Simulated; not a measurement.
# A ladder of settings on amorphous Si0.5Ge0.5 (532 atoms)

One fixed geometry of amorphous Si0.5Ge0.5 (532 atoms) is solved on a ladder of settings. A setting counts as converged where the r.m.s. difference of forces stays under 1 % of the r.m.s. force.

Method: Kohn-Sham DFT, PBE, PAW (set soft_1), plane waves.

## Step 1: The structure

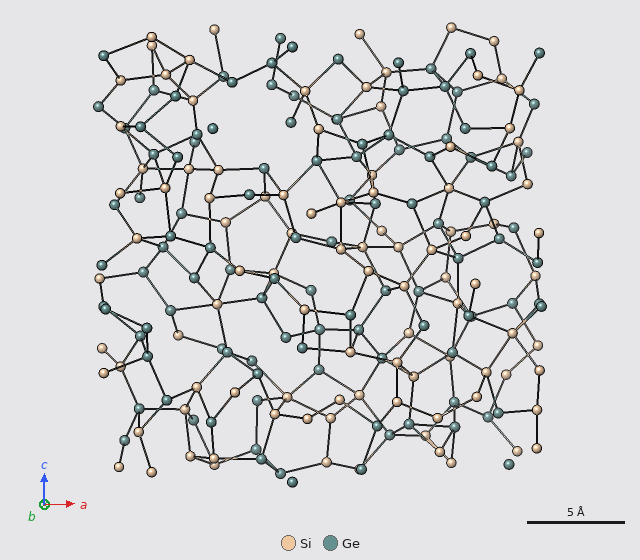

Start, viewed in part; silicon light orange, germanium teal. Drawn is a slice 9 Å thick, seen along the normal of the ac plane. Bonds to atoms that aren't drawn are left out.

The cell holds 532 atoms: 266 Si and 266 Ge. Cell: a = 22.574 Å, b = 22.574 Å, c = 22.574 Å, α = 90.0°, β = 90.0°, γ = 90.0°. 532 atoms (266 Si, 266 Ge) placed at random at 3.87 g/cm³, melted at 3500 K for 10 ps at fixed volume with the Tersoff potential (Tersoff, Phys. Rev. B 39, 5566 (1989)). Quenched from 3500 K to 300 K at 100 K/ps and fixed volume, held 5 ps.

What the set-up can't give: The quench rate of 100 K/ps far exceeds what a furnace or splat quench reaches, so expect more defects and frozen-in strain than in a real sample. The starting topology of bonds comes from the classical model, and needn't be the one that DFT or experiment would give. Sampling is at Γ alone, for a cell whose shortest periodic width is 23 Å.

## Step 2: Plane-wave single point

This run is the reference for what follows, at a cutoff of 420 eV.

File input.yaml:

```yaml
crystal:
  lattice:
    - [22.5744, 0.0, 0.0]
    - [0.0, 22.5744, 0.0]
    - [0.0, 0.0, 22.5744]
  atoms:
    - { symbol: Si, position: [0.07667, 0.77895, 0.35375] }
    - { symbol: Si, position: [0.95003, 0.493, 0.75697] }
    - { symbol: Si, position: [0.23083, 0.96831, 0.26008] }
    - { symbol: Si, position: [0.5293, 0.94328, 0.20114] }
    - { symbol: Si, position: [0.55879, 0.40561, 0.2841] }
    - { symbol: Si, position: [0.93091, 0.40945, 0.32468] }
    - { symbol: Si, position: [0.61259, 0.11254, 0.59771] }
    - { symbol: Si, position: [0.55133, 0.09995, 0.7656] }
    - { symbol: Si, position: [0.68159, 0.39565, 0.4357] }
    - { symbol: Si, position: [0.93613, 0.90325, 0.43317] }
    - { symbol: Si, position: [0.16711, 0.85869, 0.96129] }
    - { symbol: Si, position: [0.66041, 0.32887, 0.17543] }
    - { symbol: Si, position: [0.30045, 0.25858, 0.93659] }
    - { symbol: Si, position: [0.32176, 0.84456, 0.05153] }
    - { symbol: Si, position: [0.42206, 0.93474, 0.42872] }
    - { symbol: Si, position: [0.42949, 0.25373, 0.46937] }
    - { symbol: Si, position: [0.49574, 0.23009, 0.55775] }
    - { symbol: Si, position: [0.06518, 0.19755, 0.88493] }
    - { symbol: Si, position: [0.91647, 0.0548, 0.95537] }
    - { symbol: Si, position: [0.03547, 0.10132, 0.63373] }
    - { symbol: Si, position: [0.71677, 0.07687, 0.981] }
    - { symbol: Si, position: [0.45626, 0.76666, 0.08662] }
    - { symbol: Si, position: [0.86826, 0.02639, 0.65994] }
    - { symbol: Si, position: [0.58629, 0.15839, 0.68515] }
    - { symbol: Si, position: [0.39857, 0.16295, 0.42442] }
    - { symbol: Si, position: [0.40289, 0.01632, 0.19134] }
    - { symbol: Si, position: [0.02648, 0.352, 0.65694] }
    - { symbol: Si, position: [0.514, 0.54718, 0.01877] }
    - { symbol: Si, position: [0.45915, 0.03951, 0.75146] }
    - { symbol: Si, position: [0.10812, 0.87536, 0.51579] }
    - { symbol: Si, position: [0.56299, 0.13578, 0.42651] }
    - { symbol: Si, position: [0.40105, 0.24916, 0.90648] }
    [... 494 atom lines left out ...]
    - { symbol: Ge, position: [0.32, 0.3062, 0.7476] }
    - { symbol: Ge, position: [0.8065, 0.16026, 0.86194] }
    - { symbol: Ge, position: [0.62119, 0.48332, 0.61804] }
    - { symbol: Ge, position: [0.17954, 0.11307, 0.31824] }
    - { symbol: Ge, position: [0.34426, 0.57316, 0.2505] }
    - { symbol: Ge, position: [0.86271, 0.92297, 0.69786] }
kpoints:
  mp_grid: { grid: [1, 1, 1] }
hamiltonian:
  xc: pbe
  pseudopotentials: { kind: paw, paw: { folder: soft_1 } }
scf:
  occupations: { method: gaussian, width: 0.05 }
output:
  forces: true
  stress: true
  populations: intrinsic
  dos:
    method: { smearing: { sigma: 0.15 } }
    de: 0.1
    projected: { site_lists: { Ge: [Ge], Si: [Si] } }
  eigenvalues: true
  write_density: true
  write_potential: true
  volumetric_format: npy
```

Launch:

```
$ dft run input.yaml --threads 32 --pin off --max-ram 92160MiB --backend cuda --events-out ev --progress --plain --runs-dir out --max-vram 78GiB
```

Numbers of over 12 decimals in the logs are rounded to 6 here.

The log of the run:

```text
Engine: dft, aarch64-unknown-linux-gnu
Pseudopotentials: kind: paw
Pseudopotential: Si, paw, valence charge 4, recommended cutoff 420 eV (normal), soft_1/Si.paw
Pseudopotential: Ge, paw, valence charge 14, recommended cutoff 420 eV (normal), soft_1/Ge.paw
Functional definition: PBE
  parameter kappa = 0.804
  parameter beta = 0.066725
  exchange = pbe_x(kappa = kappa, mu = beta*pi^2/3)
  correlation = pbe_c(beta = beta)
device memory: the entry about to start is reckoned to put 68.1 GiB on a device that reports 128.7 GiB free (of which the cap on the GPU budget leaves the run 78.0 GiB)
GPU FFT provider: cuFFT
GPU libraries: cuBLAS 13.8.1, cuFFT 12.4.0, cuSOLVER 12.3.2
GPU matrix products: emulated (plane waves: as basis.precision tells), large ones in fixed point in workspaces of 1.00 GiB
Crystal: 532 atoms, lattice volume = 11503.994 Å³
Basis set: ecut = 420 eV, 225055 PW (Γ), exchange–correlation on 320×320×320 points (8 copies of the dense FFT grid, shifted against one another)
Bands: 2926, of which v1, the nominal top of the filled ones, is band 2394 counted from 1 (2393 counted from 0)
Symmetry: 1 space group operations
Space group: P1 (ITA 1), of the structure as read, at distance tolerance 2.3e-4 Å
k-points: 1
Non-local potential: Si, projectors of the file, l = 0: 2, l = 1: 2, l = 2: 1
Non-local potential: Ge, projectors of the file, l = 0: 2, l = 1: 2, l = 2: 3, l = 3: 1
PAW form: soft (Blöchl's): semilocal exchange-correlation on the pseudo side does not see the compensation charge
PAW one-centre angular grid: Si, 110 points (default); XC on 64 Gauss nodes
PAW one-centre angular grid: Ge, 590 points (default); XC on 64 Gauss nodes
Initial density: superposition of atomic densities (chi_scale 0.1, normalization cell, long waves kept (reshape's long-wave potential 0.30 eV rms))
Initial wavefunctions: pseudopotential atomic-orbital guess
GPU buffer pool allocated for 4096000 grid points (all kernels)
GPU transforms: local potential and band sums: pruned to the plane-wave sphere, on 150×150×150
GPU projectors: on the FFT box's points about the atoms, with room for 4982446 of them (16 bands a pass); a geometry past the room, sums that fail their trial, or a want of GPU memory keeps the tables, and a block in half precision can take them where they are the faster
Functional: x = pbe(κ = 0.804, μ = 0.219515), c = pbe(β = 0.066725)
SCF iter   1: F=—  HF=-1311461.669538 eV  |F-HF|=—  |Δ(HF+E_count)|=         —  Δρ=3.60e-2  dr2=5.37e2  ethr=3.10e-3  ⟨swp⟩=6.0  Hψ=12837  notcnv=0  defer=298
preconditioner: auto → Kerker (q_TF=auto, 2.357 Å⁻¹)  [metal: Δε(μ)=0.006 eV  Ē_g=7.658 eV  σ=0.050 eV  W_gap=0.07  n_scr=2516 (ndim 8)  ℏωp=16.0 eV  f_vac=0.010  D(μ)=163.56/eV (n_scr^D=798)]
SCF iter   2: F=—  HF=-1311432.957208 eV  |F-HF|=—  |Δ(HF+E_count)|=    2.87e1  Δρ=2.27e-2  dr2=2.43e2  ethr=3.10e-3  ⟨swp⟩=1.0  Hψ=3365  notcnv=0  defer=447
SCF iter   3: F=—  HF=-1311413.583325 eV  |F-HF|=—  |Δ(HF+E_count)|=    1.94e1  Δρ=4.91e-3  dr2=1.76e1  ethr=3.10e-3  ⟨swp⟩=2.0  Hψ=3011  notcnv=0  defer=447
SCF iter   4: F=—  HF=-1311411.159540 eV  |F-HF|=—  |Δ(HF+E_count)|=    2.42e0  Δρ=3.33e-3  dr2=7.12e0  ethr=3.68e-4  ⟨swp⟩=3.0  Hψ=5821  notcnv=0  defer=480
SCF iter   5: F=—  HF=-1311410.942483 eV  |F-HF|=—  |Δ(HF+E_count)|=   2.17e-1  Δρ=1.22e-3  dr2=1.96e0  ethr=1.49e-4  ⟨swp⟩=3.0  Hψ=4890  notcnv=0  defer=480
SCF iter   6: F=—  HF=-1311411.016227 eV  |F-HF|=—  |Δ(HF+E_count)|=   7.37e-2  Δρ=6.65e-4  dr2=2.74e-1  ethr=4.10e-5  ⟨swp⟩=2.0  Hψ=2667  notcnv=0  defer=480
SCF iter   7: F=—  HF=-1311411.066886 eV  |F-HF|=—  |Δ(HF+E_count)|=   5.07e-2  Δρ=3.16e-4  dr2=8.16e-2  ethr=5.72e-6  ⟨swp⟩=2.0  Hψ=4744  notcnv=0  defer=480
SCF iter   8: F=—  HF=-1311411.085405 eV  |F-HF|=—  |Δ(HF+E_count)|=   1.85e-2  Δρ=2.08e-4  dr2=2.27e-2  ethr=1.70e-6  ⟨swp⟩=2.0  Hψ=4846  notcnv=0  defer=480
SCF iter   9: F=—  HF=-1311411.085377 eV  |F-HF|=—  |Δ(HF+E_count)|=   2.84e-5  Δρ=1.05e-4  dr2=7.10e-3  ethr=4.74e-7  ⟨swp⟩=2.0  Hψ=4845  notcnv=0  defer=480
SCF iter  10: F=—  HF=-1311411.087053 eV  |F-HF|=—  |Δ(HF+E_count)|=   1.68e-3  Δρ=4.74e-5  dr2=1.59e-3  ethr=1.48e-7  ⟨swp⟩=2.0  Hψ=4845  notcnv=0  defer=480
SCF iter  11: F=—  HF=-1311411.087631 eV  |F-HF|=—  |Δ(HF+E_count)|=   5.78e-4  Δρ=2.58e-5  dr2=4.54e-4  ethr=3.31e-8  ⟨swp⟩=2.0  Hψ=4814  notcnv=0  defer=480
SCF iter  12: F=—  HF=-1311411.090482 eV  |F-HF|=—  |Δ(HF+E_count)|=   2.85e-3  Δρ=1.97e-5  dr2=1.75e-4  ethr=9.49e-9  ⟨swp⟩=2.0  Hψ=5372  notcnv=0  defer=480
SCF iter  13: F=—  HF=-1311411.090459 eV  |F-HF|=—  |Δ(HF+E_count)|=   2.22e-5  Δρ=8.95e-6  dr2=5.55e-5  ethr=3.66e-9  ⟨swp⟩=2.0  Hψ=4846  notcnv=0  defer=480
SCF iter  14: F=—  HF=-1311411.090394 eV  |F-HF|=—  |Δ(HF+E_count)|=   6.51e-5  Δρ=4.76e-6  dr2=1.65e-5  ethr=1.16e-9  ⟨swp⟩=2.0  Hψ=4843  notcnv=0  defer=480
SCF iter  15: F=—  HF=-1311411.090397 eV  |F-HF|=—  |Δ(HF+E_count)|=   2.93e-6  Δρ=3.28e-6  dr2=6.61e-6  ethr=3.44e-10  ⟨swp⟩=2.0  Hψ=4846  notcnv=0  defer=480
SCF iter  16: F=—  HF=-1311411.090397 eV  |F-HF|=—  |Δ(HF+E_count)|=   1.96e-7  Δρ=1.73e-6  dr2=2.17e-6  ethr=1.38e-10  ⟨swp⟩=2.0  Hψ=4841  notcnv=0  defer=480
SCF iter  17: F=—  HF=-1311411.090398 eV  |F-HF|=—  |Δ(HF+E_count)|=   5.46e-7  Δρ=7.57e-7  dr2=5.09e-7  ethr=4.54e-11  ⟨swp⟩=2.0  Hψ=4074  notcnv=0  defer=480
SCF iter  18: F=—  HF=-1311411.090398 eV  |F-HF|=—  |Δ(HF+E_count)|=   1.35e-8  Δρ=4.30e-7  dr2=1.63e-7  ethr=1.06e-11  ⟨swp⟩=2.0  Hψ=4835  notcnv=0  defer=480
SCF iter  19: F=-1311411.090398 eV  HF=-1311411.090398 eV  |F-HF|=4.33e-8  |Δ(HF+E_count)|=   2.10e-8  Δρ=2.95e-7  dr2=5.38e-8  ethr=2.09e-12  ⟨swp⟩=18.0  Hψ=26816  notcnv=0
SCF 1 converged in 19 iterations: F = -1311411.090398 eV  dr2 = 5.38e-8
  greatest PAW one-centre occupation: 0.998 electrons in one spin orbital (limit 2), on the Ge atom at site 429 (counted from 0), in its partial waves of l = 2
SCF converged after 19 iterations
Free energy (F): -1311411.090398 eV
Harris-Foulkes:  -1311411.090398 eV  (|F-HF|=4.33e-8)
Internal energy: -1311410.821591 eV  (E = F + TS)
E sigma→0 (E₀):  -1311410.955995 eV
Entropy (-TS):   -0.268807 eV (-0.505 meV/atom)
Fermi energy:    7.290342 eV
--- Per-component energies (eV) ---
  E_band       = -41448.686404
  E_kinetic    = 35208.144293
  E_local      = -744166.445414  (includes V_loc(G=0)·N_el)
  E_nonlocal   = 63623.978443
  E_hartree    = 355524.437667
  E_xc         = -34005.017016
  E_vxc        = -29902.468696  (∫ρ·V_xc dr)
  E_paw        = -671195.611005  (= ΣΔE_a)
  E_vpaw       = -77260.774091  (= ΣTr[D̂ρ^β])
  E_aug_tail   = 0.014677  (compensation charges beyond the density's cutoff)
  E_ewald      = -316400.323235
  E_smearing   = -0.268807  (= −TS)
  E_closure    = -0.000000  (closes the sum)
  Σ components = -1311411.090398   (vs F -1311411.090398, Δ=0.00e0)
--- Forces (eV/Å), atoms counted from 1 ---
[... 532 lines of forces left out ...]
  max |Σ_I F_I| component: 3.89e-5 eV/Å
--- Stress (GPa, compression-positive) ---
        2.107512      -0.017364       0.007708
       -0.017364       1.338276       0.211073
        0.007708       0.211073       0.316296
  P = ⅓ Tr σ = 1.2540 GPa (12.540 kbar)
--- Band table (eV) ---
[... left out ...]
--- intrinsic populations: 532 sites ---
  site symbol       q [e]
[... 532 lines, one an atom, left out ...]
  spilling = 0.000000 (of n_electrons = 4788.000000)
```

Wall time 28 s (1 × NVIDIA GB200 with 32 threads of Arm Neoverse V2, shared host); peak memory 7.6 GiB.

The column dr2 measures how far the density is from self-consistency, as an energy; F and HF (Harris–Foulkes) agree once it is small.

That memory is the host's; the program planned up to 68.1 GiB on the GPU. Forces of this run were stored rounded, and per-atom blocks of the log weren't kept.

Numbers from this run:

```yaml
free_energy: -1311411.0904 eV
free_energy_per_atom: -2465.0584 eV/atom
scf_cycles: 19
pressure: 1.254 GPa
r_m_s_force_component: 0.4359 eV/Å
longest_force: 1.908 eV/Å
fermi_energy: 7.29 eV
levels_partly_filled_by_over_2_per_cent: 14
```

The r.m.s. force component of 0.44 eV/Å and the pressure of 1.3 GPa set the scale for the differences below.

## Step 3: Support functions low

The cell is solved in localised support functions.

This step: Kohn-Sham DFT, PBE, PAW (set soft_1), localised support functions (low).

input.yaml, the sections that differ from step 2:

```yaml
scf:
  occupations: { method: gaussian, width: 0.05 }
  eigensolver: { kind: { support_functions: { accuracy: low } } }
  mixing: { beta: 0.2 }
  max_iter: 150
output:
  forces: true
  stress: true
  populations: true
  dos:
    method: { smearing: { sigma: 0.1 } }
    de: 0.1
    projected: { site_lists: { Ge: [Ge], Si: [Si] } }
  eigenvalues: true
# crystal, kpoints, hamiltonian: as in step 2
```

The log of the run:

```text
Warning: scf.eigensolver.kind.support_functions: disabling space-group detection — the functions' gradient is summed over unrotated k-points, so no spatial operation reduces the k-mesh or symmetrises the density; time reversal is kept, so that k and −k are solved as one point where they differ and the mesh holds both, and exact exchange and, on two spinor components, a DFT+U term hold to it where the run has them: [...]
settings of this run that can trade accuracy for cost: scf.eigensolver.kind.support_functions; scf.eigensolver.kind.support_functions.accuracy: low [...]
[...]
GPU FFT provider: cuFFT
GPU libraries: cuBLAS 13.8.1, cuFFT 12.4.0, cuSOLVER 12.3.2
[...]
Crystal: 532 atoms, lattice volume = 11503.994 Å³
Basis set: ecut = 420 eV, 225055 PW (Γ), exchange–correlation on 320×320×320 points (8 copies of the dense FFT grid, shifted against one another)
Bands: 2873, of which v1, the nominal top of the filled ones, is band 2394 counted from 1 (2393 counted from 0)
Symmetry: 1 space group operations
k-points: 1
[...]
GPU buffer pool allocated for 4096000 grid points (all kernels)
[...]
SCF iter   1: F=—  HF=-1311268.283100 eV  |F-HF|=—  |Δ(HF+E_count)|=         —  Δρ=3.23e-2  dr2=4.15e2  ethr=1.00e-1
[...]
SCF iter  16: F=—  HF=-1311411.281011 eV  |F-HF|=—  |Δ(HF+E_count)|=   8.82e-3  Δρ=2.16e-5  dr2=8.53e-5  ethr=4.73e-9  κ⁻¹=6.9e-5(r=7)
SCF iter  17: F=-1311411.288883 eV  HF=-1311411.288833 eV  |F-HF|=5.04e-5  |Δ(HF+E_count)|=   7.82e-3  Δρ=1.64e-5  dr2=5.51e-5  ethr=1.78e-9
SCF 1 converged in 17 iterations: F = -1311411.535074 eV  dr2 = 5.51e-5
[...]
output.dos: on the support functions the solved levels are converged up to 2.354 eV from the Fermi level, so that the curves end at 1.724 eV, below the run's highest bands: a larger scf.n_extra_bands or scf.max_iter (beside forces or a stress its default or more) can extend them
SCF converged after 17 iterations
Stability not checked: this state was not tested for a lower state beside it, because the mixer in use, unlike msr1, does not test its closes by its own steps (another_mixer; see scf.mixing.algorithm and scf.lower_state_search)
Free energy (F): -1311411.535074 eV
[...]
Internal energy: -1311411.266789 eV  (E = F + TS)
E sigma→0 (E₀):  -1311411.400931 eV
Entropy (-TS):   -0.268284 eV (-0.504 meV/atom)
Fermi energy:    7.290480 eV
[...]
Σ components = -1311411.535074   (vs F -1311411.535074, Δ=0.00e0)
--- Forces (eV/Å), atoms counted from 1 ---
[... 532 lines of forces left out ...]
  max |Σ_I F_I| component: 1.12e-2 eV/Å
--- Stress (GPa, compression-positive) ---
        2.113831      -0.017406       0.007994
       -0.017409       1.345718       0.211073
        0.007993       0.211072       0.323787
  P = ⅓ Tr σ = 1.2611 GPa (12.611 kbar)
--- Band table (eV) ---
[... left out ...]
--- Löwdin populations: 532 sites ---
  site symbol       q [e]
[... 532 lines, one an atom, left out ...]
  spilling = 0.004700 (of n_electrons = 4788.000000)
```

Wall time 20 s (1 × NVIDIA GB200 with 32 threads); peak memory 4 GiB; 53 s of CPU time.

That memory is the host's; the program planned up to 12.6 GiB on the GPU.

The program notes that the band table was not solved further than the SCF left it and it switched symmetry off.

Keys that differ from the reference: support_functions.accuracy = "low", scf.max_iter = 150 and scf.mixing.beta = 0.2.

Forces differ from the reference by 0.41 meV/Å r.m.s., 0.094 % of their size, well within a tolerance of 1 %; the energy by -0.84 meV/atom.

## Step 4: Cutoff 600 eV

A higher cutoff tests whether the basis of the reference is converged. It goes from 420 to 600 eV.

This step: Kohn-Sham DFT, PBE, PAW (set soft_1), plane waves.

input.yaml, the sections that differ from step 3:

```yaml
scf:
  occupations: { method: gaussian, width: 0.05 }
output:
  forces: true
  stress: true
  populations: intrinsic
  dos:
    method: { smearing: { sigma: 0.1 } }
    de: 0.1
    projected: { site_lists: { Ge: [Ge], Si: [Si] } }
  eigenvalues: true
basis:
  ecutwfc: "600 eV"
# crystal, kpoints, hamiltonian: as in step 3
```

The log of the run:

```text
projector tables: rebuilt, as memory chose (as under --projector-tables rebuilt)
[...]
GPU FFT provider: cuFFT
GPU libraries: cuBLAS 13.8.1, cuFFT 12.4.0, cuSOLVER 12.3.2
[...]
Crystal: 532 atoms, lattice volume = 11503.994 Å³
Basis set: ecut = 600 eV, 383579 PW (Γ), exchange–correlation on 384×384×384 points (8 copies of the dense FFT grid, shifted against one another)
Bands: 2926, of which v1, the nominal top of the filled ones, is band 2394 counted from 1 (2393 counted from 0)
Symmetry: 1 space group operations
[...]
k-points: 1
[...]
GPU buffer pool allocated for 7077888 grid points (all kernels)
[...]
GPU projectors: by the tables: the GPU's memory has no room for the FFT box's points about the atoms
[...]
SCF iter   1: F=—  HF=-1311462.027407 eV  |F-HF|=—  |Δ(HF+E_count)|=         —  Δρ=3.60e-2  dr2=5.37e2  ethr=3.10e-3  ⟨swp⟩=6.0  Hψ=11538  notcnv=0  defer=308
[...]
SCF iter  12: F=—  HF=-1311411.348413 eV  |F-HF|=—  |Δ(HF+E_count)|=   4.87e-8  Δρ=1.10e-6  dr2=4.96e-7  ethr=6.04e-11  ⟨swp⟩=2.0  Hψ=4767  notcnv=0  defer=483
SCF iter  13: F=-1311411.348413 eV  HF=-1311411.348413 eV  |F-HF|=6.96e-8  |Δ(HF+E_count)|=  6.98e-10  Δρ=4.98e-7  dr2=9.39e-8  ethr=2.09e-12  ⟨swp⟩=13.0  Hψ=14489  notcnv=0
SCF 1 converged in 13 iterations: F = -1311411.348413 eV  dr2 = 9.39e-8
[...]
SCF converged after 13 iterations
Free energy (F): -1311411.348413 eV
[...]
Internal energy: -1311411.079599 eV  (E = F + TS)
E sigma→0 (E₀):  -1311411.214006 eV
Entropy (-TS):   -0.268814 eV (-0.505 meV/atom)
Fermi energy:    7.290082 eV
[...]
Σ components = -1311411.348413   (vs F -1311411.348413, Δ=0.00e0)
--- Forces (eV/Å), atoms counted from 1 ---
[... 532 lines of forces left out ...]
  max |Σ_I F_I| component: 3.11e-5 eV/Å
--- Stress (GPa, compression-positive) ---
        2.103291      -0.017347       0.007735
       -0.017347       1.334054       0.211066
        0.007735       0.211066       0.312117
  P = ⅓ Tr σ = 1.2498 GPa (12.498 kbar)
--- Band table (eV) ---
[... left out ...]
--- intrinsic populations: 532 sites ---
  site symbol       q [e]
[... 532 lines, one an atom, left out ...]
  spilling = -0.000000 (of n_electrons = 4788.000000)
```

Run time: 46 s. Hardware: 1 × NVIDIA GB200 with 32 threads; peak memory 12 GiB.

That memory is the host's; the program planned up to 76.8 GiB on the GPU.

Forces differ from the reference by 0.10 meV/Å r.m.s., 0.024 % of their size, well within a tolerance of 1 %; the energy by -0.48 meV/atom. It took 46 s and 13 cycles; the reference's time can't be set against it, since the two runs asked for unlike analyses.

(Part 1 of 4 ends here.)

[Logs are printed without paths, hosts, clocks, repeated set-up lines and the standing remarks that a program may print on its own settings, such as how far it seeks lower states.]

[Hosts, paths, dates, database ids (printed as entryN), source tags and the programs' standing remarks are cut or masked in the printed files.]
